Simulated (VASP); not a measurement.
**Tellurium: structure and properties in VASP**

What structure and properties does r2SCAN give Tellurium, and how near are they to the measured ones? The steps: full relaxation (r2SCAN), second relaxation, single point with fields (r2SCAN), band structure (r2SCAN), density of states (r2SCAN), vibrations at Γ (r2SCAN), bands along the symmetry lines (r2SCAN + SOC) and ionic relaxation at fixed cell (r2SCAN), changed input. The start is a cell from a database of measured crystal structures.

Calculated with VASP 6.6.1; r2SCAN; plane waves and PAW (Te), in the first sound run; inputs show where later runs differ.

**What experiment says.**

“Anomalous Raman Modes in Tellurides” (2021, arxiv:2102.11580) reports for Te, trigonal, by Raman scattering, 632.8 nm (pure bulk crystalline Te in air, 300 K): Raman mode (A1) about 120 cm⁻¹.

The database entry behind the starting cell differs from later determinations by our own check (inner coordinate of an old entry), so it need not match the best structure at ambient conditions.

## Step 1: Set-up

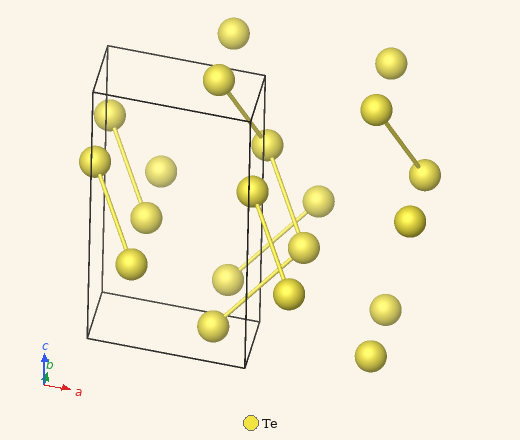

The starting structure, seen slightly off an axis (tellurium yellow). 2×2×1 cells are drawn. Bonds to atoms that aren't drawn are left out. Some periodic images of atoms are drawn too.

## Step 2: Full relaxation (r2SCAN)

The start need not lie at this functional's minimum. ISIF = 3 frees volume, shape and positions, and EDIFFG sets the threshold on forces and stress at which the search stops. r2SCAN adds the kinetic-energy density, costs more than a GGA and is run with LASPH.

File INCAR:

```
SYSTEM = Te
PREC = Accurate
ENCUT = 400
EDIFF = 1E-06
NELM = 100
ISMEAR = 0
SIGMA = 0.05
LREAL = .FALSE.
ALGO = Normal
METAGGA = R2SCAN
LASPH = .TRUE.
NBANDS = 15
LORBIT = 11
LWAVE = .FALSE.
LCHARG = .FALSE.
KPAR = 2
IBRION = 2
NSW = 60
ISIF = 3
EDIFFG = -0.01
```

File POSCAR:

```
Te
1.0
    4.4540000000      0.0000000000      0.0000000000
   -2.2270000000      3.8572771485      0.0000000000
    0.0000000000      0.0000000000      5.9240000000
Te
3
Direct
    0.2690000000      0.0000000000      0.3333333333
    0.0000000000      0.2690000000      0.6666666667
    0.7310000000      0.7310000000      0.0000000000
```

File KPOINTS:

```
Automatic mesh
0
Gamma
5 5 4
0 0 0
```

The projector-augmented-wave data sets are Te (PBE family, release 64).

Started as:

```console
$ mpirun -np 2 vasp_std
```

Output:

```text
[banner, memory and clock lines left out]
running    2 mpi-ranks, on    1 nodes
 distrk:  each k-point on    1 cores,    2 groups
 distr:  one band on    1 cores,    1 groups

 POSCAR found type information on POSCAR Te
 POSCAR found :  1 types and       3 ions
|                                                                             |
|               ----> ADVICE to this user running VASP <----                  |
|                                                                             |
|     You enforced a specific xc type in the INCAR file but a different       |
|     [... a line on the potential file left out ...]
|     I HOPE YOU KNOW WHAT YOU ARE DOING!                                     |
|                                                                             |

 LDA part: xc-table for (None), standard interpolation
 POSCAR, INCAR and KPOINTS ok, starting setup
 FFT: planning ... GRIDC
 FFT: planning ... GRID_SOFT
 FFT: planning ... GRID
 WAVECAR not read
 entering main loop
       N       E                     dE             d eps       ncg     rms          rms(c)
DAV:   1    -0.469798143918E+01   -0.46980E+01   -0.58276E+03   510   0.806E+02
DAV:   2    -0.753377893878E+02   -0.70640E+02   -0.67750E+02   651   0.132E+02
DAV:   3    -0.792288768335E+02   -0.38911E+01   -0.38720E+01   594   0.353E+01
DAV:   4    -0.792855339326E+02   -0.56657E-01   -0.56649E-01   773   0.511E+00
DAV:   5    -0.792862137061E+02   -0.67977E-03   -0.67977E-03   629   0.481E-01    0.101E+01
DAV:   6    -0.761952282030E+02    0.30910E+01   -0.47267E-01   510   0.503E+00    0.745E+00
DAV:   7    -0.762189149455E+02   -0.23687E-01   -0.90832E-02   650   0.207E+00    0.270E+00
DAV:   8    -0.762159194022E+02    0.29955E-02   -0.15347E-02   573   0.763E-01    0.161E-01
DAV:   9    -0.762160509715E+02   -0.13157E-03   -0.61994E-04   693   0.153E-01    0.107E-01
DAV:  10    -0.762162413446E+02   -0.19037E-03   -0.17098E-04   615   0.993E-02    0.422E-02
DAV:  11    -0.762162695751E+02   -0.28231E-04   -0.49084E-05   622   0.511E-02    0.139E-02
DAV:  12    -0.762162692767E+02    0.29843E-06   -0.39042E-06   664   0.129E-02
   1 F= -.76216269E+02 E0= -.76216269E+02  d E =-.762163E+02
 curvature:   0.00 expect dE= 0.000E+00 dE for cont linesearch  0.000E+00
 trial: gam= 0.00000 g(F)=  0.907E-03 g(S)=  0.169E-01 ort = 0.000E+00 (trialstep = 0.100E+01)
 search vector abs. value=  0.178E-01
 bond charge predicted
       N       E                     dE             d eps       ncg     rms          rms(c)
DAV:   1    -0.762377170952E+02   -0.21448E-01   -0.68606E-01   538   0.376E+00    0.954E-01
DAV:   2    -0.762287227190E+02    0.89944E-02   -0.27890E-02   573   0.999E-01    0.465E-01
DAV:   3    -0.762226757013E+02    0.60470E-02   -0.98985E-03   552   0.477E-01    0.306E-01
DAV:   4    -0.762223467501E+02    0.32895E-03   -0.86778E-04   650   0.158E-01    0.314E-01
DAV:   5    -0.762223309436E+02    0.15807E-04   -0.41725E-05   751   0.458E-02    0.176E-01
DAV:   6    -0.762222991344E+02    0.31809E-04   -0.54377E-05   615   0.444E-02    0.462E-03
DAV:   7    -0.762222980018E+02    0.11326E-05   -0.20960E-06   580   0.103E-02    0.589E-03
DAV:   8    -0.762222982957E+02   -0.29391E-06   -0.12067E-07   290   0.221E-03
   2 F= -.76222298E+02 E0= -.76222298E+02  d E =-.602902E-02
[... from here on, the cycles between the ionic steps are left out ...]
   3 F= -.76222940E+02 E0= -.76222940E+02  d E =-.667050E-02
   4 F= -.76227661E+02 E0= -.76227661E+02  d E =-.472170E-02
   5 F= -.76237223E+02 E0= -.76237223E+02  d E =-.142835E-01
   6 F= -.76232074E+02 E0= -.76232074E+02  d E =-.913462E-02
   7 F= -.76239372E+02 E0= -.76239372E+02  d E =-.164320E-01
   8 F= -.76239172E+02 E0= -.76239172E+02  d E =0.200097E-03
   9 F= -.76240082E+02 E0= -.76240082E+02  d E =-.709986E-03
  10 F= -.76240590E+02 E0= -.76240590E+02  d E =-.508279E-03
 trial-energy change:   -0.000508  1 .order   -0.000502   -0.000694   -0.000311
 step:   2.8922(harm=  3.0833)  dis= 0.00272  next Energy=   -76.240701 (dE=-0.619E-03)
 bond charge predicted
       N       E                     dE             d eps       ncg     rms          rms(c)
DAV:   1    -0.762409296520E+02   -0.33921E-03   -0.35204E-02   524   0.929E-01    0.198E-01
DAV:   2    -0.762407714299E+02    0.15822E-03   -0.13555E-03   608   0.218E-01    0.601E-02
DAV:   3    -0.762407255565E+02    0.45873E-04   -0.11176E-04   636   0.611E-02    0.448E-02
DAV:   4    -0.762407224348E+02    0.31218E-05   -0.77273E-05   580   0.508E-02    0.197E-02
DAV:   5    -0.762407236002E+02   -0.11654E-05   -0.79455E-06   657   0.185E-02    0.817E-03
DAV:   6    -0.762407232241E+02    0.37608E-06   -0.68932E-07   304   0.606E-03
  11 F= -.76240723E+02 E0= -.76240723E+02  d E =-.641413E-03
 curvature:  -2.89 expect dE=-0.176E-04 dE for cont linesearch -0.347E-05
 trial: gam=-0.07460 g(F)=  0.255E-05 g(S)=  0.354E-05 ort = 0.306E-04 (trialstep = 0.194E+01)
 search vector abs. value=  0.586E-05
 reached required accuracy - stopping structural energy minimisation
```

It took 11 min on 2 MPI ranks of AMD EPYC 7R43, shared host; peak memory 0.31 GiB.

Lines that name or quote the potential files are left out of all logs, and their timing lines are given in words.

Parts of OUTCAR (step 2):

```text
ion  position               nearest neighbor table
   1  0.269  0.000  0.333-   3 2.86   2 2.86   3 3.47   3 3.47   2 3.47   2 3.47
   2  0.000  0.269  0.667-   3 2.86   1 2.86   3 3.47   3 3.47   1 3.47   1 3.47
   3  0.731  0.731  0.000-   1 2.86   2 2.86   1 3.47   2 3.47   2 3.47   1 3.47

  LATTYP: Found a hexagonal cell.
 ALAT       =     4.4540000000
 C/A-ratio  =     1.3300404131

 Subroutine GETGRP returns: Found  6 space group operations
 (whereof  2 operations were pure point group operations)

The static configuration has the point symmetry C_2 .
 The point group associated with its full space group is D_3 .

 Found     17 irreducible k-points:

   k-points           NKPTS =     17   k-points in BZ     NKDIM =     17   number of bands    NBANDS=     15

   dimension x,y,z NGX =    30 NGY =   30 NGZ =   40
   dimension x,y,z NGXF=    60 NGYF=   60 NGZF=   80

   ENCUT  =  400.0 eV  29.40 Ry    5.42 a.u.   7.26  7.26  9.66*2*pi/ulx,y,z

   NELECT =      18.0000    total number of electrons

 k-points in reciprocal lattice and weights: Automatic mesh
   0.00000000  0.00000000  0.00000000       0.010
   0.20000000 -0.00000000  0.00000000       0.060
   0.40000000  0.00000000  0.00000000       0.060
   0.20000000  0.20000000  0.00000000       0.060
   0.40000000  0.20000000  0.00000000       0.060
   0.00000000  0.00000000  0.25000000       0.020
   0.20000000 -0.00000000  0.25000000       0.060
   0.00000000  0.20000000  0.25000000       0.060
   0.40000000  0.00000000  0.25000000       0.060
[...]
0.20000000  0.20000000  0.50000000       0.060
   0.40000000  0.20000000  0.50000000       0.060

 average (electrostatic) potential at core
       1 -94.7448       2 -94.7448       3 -94.7449

 E-fermi :   5.2375

 k-point     1 :       0.0000    0.0000    0.0000
  band No.  band energies     occupation
    ...
      5       2.0103      2.00000
      6       2.0103      2.00000
      7       3.3111      2.00000
      8       3.3111      2.00000
      9       4.3171      2.00000
     10       6.2008      0.00000
     11       6.2008      0.00000
     12       6.7512      0.00000
     13      10.4087      0.00000
     14      10.4087      0.00000
    ...

 k-point     2 :       0.2000   -0.0000    0.0000
  band No.  band energies     occupation
    ...
      5       1.3126      2.00000
      6       1.7520      2.00000
      7       3.5920      2.00000
      8       3.9015      2.00000
      9       4.1403      2.00000
     10       6.1627      0.00000
     11       6.2720      0.00000
     12       6.8524      0.00000
     13       9.7753      0.00000
     14      10.4640      0.00000
    ...

 k-point     3 :       0.4000    0.0000    0.0000
  band No.  band energies     occupation
    ...
      5       0.7060      2.00000
      6       1.4562      2.00000
      7       2.2622      2.00000
      8       3.7729      2.00000
      9       4.0798      2.00000
     10       6.2403      0.00000
     11       6.4036      0.00000
     12       8.4589      0.00000
     13       8.8321      0.00000
     14      11.7936      0.00000
    ...

  Total        0.0041969      0.0041969     -0.0136010      0.0000000     -0.0000000     -0.0000000
  in kB        0.0618553      0.0618553     -0.2004558      0.0000000     -0.0000000     -0.0000000
  external PRESSURE =      -0.0255817 kB  Pullay stress =       0.0000000 kB

  energy-cutoff  :      400.00
  volume of cell :      108.71
      direct lattice vectors                 reciprocal lattice vectors
     4.605310529  0.000000000  0.000000000     0.217140624  0.125366197  0.000000000
    -2.302655265  3.988315911 -0.000000000    -0.000000000  0.250732395 -0.000000000
    -0.000000000 -0.000000000  5.918531183    -0.000000000  0.000000000  0.168960840

 POSITION                                       TOTAL-FORCE (eV/Angst)
 -----------------------------------------------------------------------------------
      1.17308      0.00000      1.97284         0.004198      0.000000      0.000000
      4.01877      1.01592      3.94569        -0.002099      0.003636     -0.000000
      1.71611      2.97240     -0.00000        -0.002099     -0.003636      0.000000
 -----------------------------------------------------------------------------------
    total drift:                                0.000001      0.000001      0.000000

  FREE ENERGIE OF THE ION-ELECTRON SYSTEM (eV)
  ---------------------------------------------------
  free  energy   TOTEN  =       -76.2407232241 eV

  energy  without entropy=      -76.2407232241  energy(sigma->0) =      -76.24072322

 reached required accuracy - stopping structural energy minimisation

 total charge
# of ion       s       p       d       tot
------------------------------------------
    1        1.432   1.849   0.041   3.322
    2        1.432   1.849   0.041   3.322
    3        1.432   1.849   0.041   3.322
--------------------------------------------------
tot          4.296   5.547   0.122   9.965

[... 3 further parts left out ...]
```

CONTCAR:

```
Te
   1.00000000000000
     4.6053105292532557    0.0000000000000001    0.0000000000000000
    -2.3026552646266278    3.9883159106979491   -0.0000000000000000
    -0.0000000000000000   -0.0000000000000000    5.9185311831879295
  Te
     3
Direct
     0.2547234923308604    0.0000000000000000    0.3333333332999970
     0.9999999999999997    0.2547234923308598    0.6666666667000030
     0.7452765076691400    0.7452765076691403    0.0000000000000000
```

The gap is read on the k-mesh alone, so it is an upper bound where the band edges lie off the mesh. The bonds form chains, held to each other by dispersion, which r2SCAN holds only at short range, so the spacing between them may come out too wide. The PAW data sets were made with PBE, which is usual practice but a small mismatch for other functionals. The run keeps the 6 symmetry operations of its start, so it cannot find a distortion of lower symmetry.

The steps of the relaxation:

```tsv
step	energy less that of the first step (eV)	largest force (eV/Å)	pressure (GPa)	volume (Å³)
1	0.0000	0.0792	0.93	101.78
2	-0.0060	0.2058	-0.40	104.71
3	-0.0067	0.1760	-0.10	104.00
4	-0.0114	0.1474	-0.07	104.53
5	-0.0210	0.0482	0.08	106.13
6	-0.0158	0.2219	0.65	109.36
7	-0.0231	0.0345	0.24	107.21
8	-0.0229	0.0427	-0.39	109.37
9	-0.0238	0.0011	-0.06	108.21
10	-0.0243	0.0022	-0.03	108.50
11	-0.0245	0.0042	0.00	108.71
```

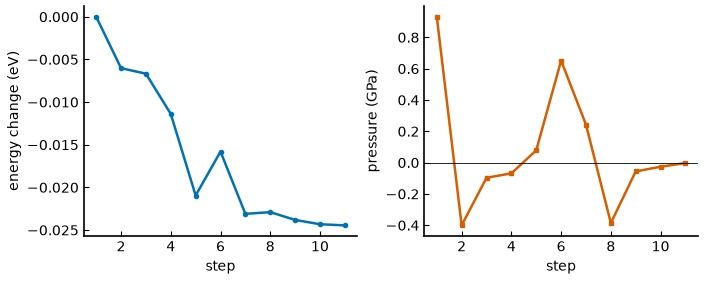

Energy and pressure along the relaxation.

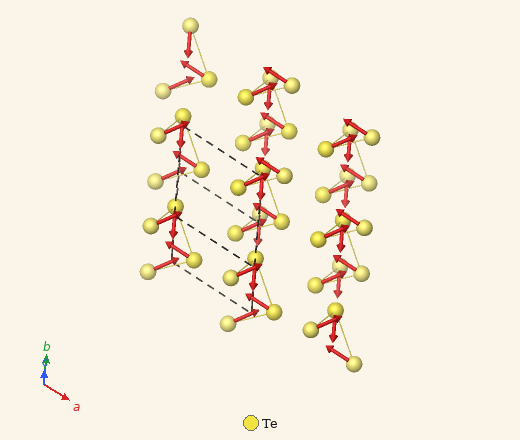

Displacements in the relaxation, exaggerated, measured against the changing cell; the longest in the cell stands for 0.07 Å. 2×2×1 cells are drawn. Some periodic images of atoms are drawn too.

```tsv
conventional cell, symmetrised	before	after	change
a (Å)	4.454	4.605	+3.4 %
b (Å)	4.454	4.605	+3.4 %
c (Å)	5.924	5.919	-0.1 %
volume (Å³/atom)	33.93	36.24	+6.8 %
```

The atoms that moved most (Å, as changes of fractional coordinates times the final cell):

```tsv
atom	dx	dy	dz	length
Te3	0.033	0.057	0.000	0.066
Te1	-0.066	0.000	0.000	0.066
Te2	0.033	-0.057	0.000	0.066
```

Final coordinates:

```xyz
3
Lattice="4.6053 0.0000 0.0000 -2.3027 3.9883 0.0000 0.0000 0.0000 5.9185" Properties=species:S:1:pos:R:3 pbc="T T T"
Te    1.1731    0.0000    1.9728
Te   -0.5865    1.0159    3.9457
Te    1.7161    2.9724    0.0000
```

This step gave:

- electrons: 18
- bands: 15
- irreducible k-points: 17
- symmetry operations: 6
- free energy (TOTEN): -76.2407 eV
- Fermi energy: 5.237 eV
- pressure: -0.002558 GPa
- metallic: no
- valence top at k: 0.4, 0.2, 0.5
- conduction bottom at k: 0, 0, 0.5
- least direct gap at k: 0.4, 0.2, 0.5
- SCF cycles over all ionic steps: 83
- gap on the k-mesh: 0.7853 eV
- least direct gap on the k-mesh: 0.9360 eV

It ends with a largest force of 0.004 eV/Å and a pressure of 0.00 GPa. The volume lies +6.8 % from that of the database's start.

## Step 3: Second relaxation

The basis stayed that of the start cell while the cell moved. A rerun from the cell reached resets it; the error of the finite cutoff stays.

INCAR is that of step 2.

File POSCAR:

```
Te
1.0
    4.6053105293      0.0000000000      0.0000000000
   -2.3026552646      3.9883159107      0.0000000000
    0.0000000000      0.0000000000      5.9185311832
Te
3
Direct
    0.2547234923      0.0000000000      0.3333333333
    1.0000000000      0.2547234923      0.6666666667
    0.7452765077      0.7452765077      0.0000000000
```

KPOINTS is that of step 2.

Started as:

```console
$ mpirun -np 2 vasp_std
```

Output:

```text
[banner, memory and clock lines left out]
running    2 mpi-ranks, on    1 nodes
 distrk:  each k-point on    1 cores,    2 groups
 distr:  one band on    1 cores,    1 groups

 POSCAR found type information on POSCAR Te
 POSCAR found :  1 types and       3 ions
 [... a notice as in an earlier step ...]

 LDA part: xc-table for (None), standard interpolation
 POSCAR, INCAR and KPOINTS ok, starting setup
 FFT: planning ... GRIDC
 FFT: planning ... GRID_SOFT
 FFT: planning ... GRID
 WAVECAR not read
 entering main loop
       N       E                     dE             d eps       ncg     rms          rms(c)
DAV:   1    -0.297690703439E+01   -0.29769E+01   -0.57022E+03   510   0.796E+02
DAV:   2    -0.750142452638E+02   -0.72037E+02   -0.68312E+02   664   0.131E+02
DAV:   3    -0.792548388378E+02   -0.42406E+01   -0.42256E+01   615   0.365E+01
DAV:   4    -0.793206105889E+02   -0.65772E-01   -0.65764E-01   731   0.544E+00
DAV:   5    -0.793215513436E+02   -0.94075E-03   -0.94075E-03   658   0.570E-01    0.954E+00
DAV:   6    -0.762195885547E+02    0.31020E+01   -0.51595E-01   524   0.515E+00    0.710E+00
DAV:   7    -0.762455893664E+02   -0.26001E-01   -0.11042E-01   671   0.227E+00    0.230E+00
DAV:   8    -0.762416344757E+02    0.39549E-02   -0.17504E-02   573   0.809E-01    0.169E-01
DAV:   9    -0.762417542551E+02   -0.11978E-03   -0.77091E-04   713   0.169E-01    0.105E-01
DAV:  10    -0.762419764053E+02   -0.22215E-03   -0.21025E-04   587   0.109E-01    0.496E-02
DAV:  11    -0.762420106824E+02   -0.34277E-04   -0.67313E-05   629   0.589E-02    0.174E-02
DAV:  12    -0.762420107692E+02   -0.86752E-07   -0.57557E-06   650   0.150E-02
   1 F= -.76242011E+02 E0= -.76242011E+02  d E =-.762420E+02
 curvature:   0.00 expect dE= 0.000E+00 dE for cont linesearch  0.000E+00
 trial: gam= 0.00000 g(F)=  0.281E-05 g(S)=  0.503E-05 ort = 0.000E+00 (trialstep = 0.100E+01)
 search vector abs. value=  0.784E-05
 reached required accuracy - stopping structural energy minimisation
```

The job ended after 2 min (2 MPI ranks; peak memory 0.31 GiB).

OUTCAR, selected parts (step 3):

```text
  LATTYP: Found a hexagonal cell.
 ALAT       =     4.6053105293
 C/A-ratio  =     1.2851535517

 Found     17 irreducible k-points:

   ENCUT  =  400.0 eV  29.40 Ry    5.42 a.u.   7.51  7.51  9.65*2*pi/ulx,y,z

   NELECT =      18.0000    total number of electrons

 E-fermi :   5.2375

 k-point     1 :       0.0000    0.0000    0.0000
  band No.  band energies     occupation
    ...
      5       2.0101      2.00000
      6       2.0101      2.00000
      7       3.3111      2.00000
      8       3.3111      2.00000
      9       4.3171      2.00000
     10       6.2007      0.00000
     11       6.2007      0.00000
     12       6.7510      0.00000
     13      10.4087      0.00000
     14      10.4087      0.00000
    ...

 k-point     2 :       0.2000   -0.0000    0.0000
  band No.  band energies     occupation
    ...
      5       1.3125      2.00000
      6       1.7520      2.00000
      7       3.5920      2.00000
      8       3.9015      2.00000
      9       4.1402      2.00000
     10       6.1626      0.00000
     11       6.2719      0.00000
     12       6.8522      0.00000
     13       9.7753      0.00000
     14      10.4639      0.00000
    ...

  Total        0.0103399      0.0103399     -0.0099375      0.0000000      0.0000000     -0.0000000
  in kB        0.1523926      0.1523926     -0.1464627      0.0000000      0.0000000     -0.0000000
  external PRESSURE =       0.0527742 kB  Pullay stress =       0.0000000 kB

  energy-cutoff  :      400.00
  volume of cell :      108.71
      direct lattice vectors                 reciprocal lattice vectors
     4.605310529  0.000000000  0.000000000     0.217140624  0.125366197  0.000000000
    -2.302655265  3.988315911  0.000000000     0.000000000  0.250732395  0.000000000
     0.000000000  0.000000000  5.918531183     0.000000000  0.000000000  0.168960840

 POSITION                                       TOTAL-FORCE (eV/Angst)
 -----------------------------------------------------------------------------------
      1.17308      0.00000      1.97284         0.004406      0.000000      0.000000
     -0.58654      1.01592      3.94569        -0.002203      0.003816     -0.000000
      1.71611      2.97240      0.00000        -0.002203     -0.003816      0.000000
 -----------------------------------------------------------------------------------
    total drift:                                0.000001      0.000001      0.000000

  FREE ENERGIE OF THE ION-ELECTRON SYSTEM (eV)
  ---------------------------------------------------
  free  energy   TOTEN  =       -76.2420107692 eV

  energy  without entropy=      -76.2420107692  energy(sigma->0) =      -76.24201077

 total charge
# of ion       s       p       d       tot
------------------------------------------
    1        1.432   1.849   0.041   3.321
    2        1.432   1.849   0.041   3.321
    3        1.432   1.849   0.041   3.321
--------------------------------------------------
tot          4.296   5.547   0.122   9.964

[... 6 parts as in an earlier step ...]

[... 6 further parts left out ...]
```

CONTCAR:

```
Te
   1.00000000000000
     4.6053105292999996    0.0000000000000000    0.0000000000000000
    -2.3026552645999998    3.9883159106999999    0.0000000000000000
     0.0000000000000000    0.0000000000000000    5.9185311831999998
  Te
     3
Direct
     0.2547234923000019    0.0000000000000000    0.3333333332999970
     0.0000000000000000    0.2547234923000019    0.6666666667000030
     0.7452765076999981    0.7452765076999981    0.0000000000000000
```

Little changed from the start: no atom moved by 0.005 Å and no cell edge by 0.1 %.

This step gave:

| Quantity | Value |
| --- | --- |
| free energy (TOTEN) | -76.2420 eV |
| pressure | 0.005277 GPa |
| SCF cycles over all ionic steps | 12 |
| gap on the k-mesh | 0.7852 eV |
| least direct gap on the k-mesh | 0.9359 eV |

It ends with a largest force of 0.004 eV/Å and a pressure of 0.01 GPa. The volume moved by under 0.01 %: the run met its threshold at the first step.

(Part 1 of 4 ends here.)

[Lines on the potential files, build, host, timing and source positions are cut from VASP's logs without a mark.]

[Logs are printed without paths, hosts, clocks, repeated set-up lines and the standing remarks that a program may print on its own settings, such as how far it seeks lower states.]

[Hosts, paths, dates, database ids (printed as entryN), source tags and the programs' standing remarks are cut or masked in the printed files.]

[A measured line is paired with the nearest computed mode of its activity, which favours agreement.]

[In band tables of VASP the shares of atoms and orbitals are scaled to a sum of 1 inside the atoms' spheres.]
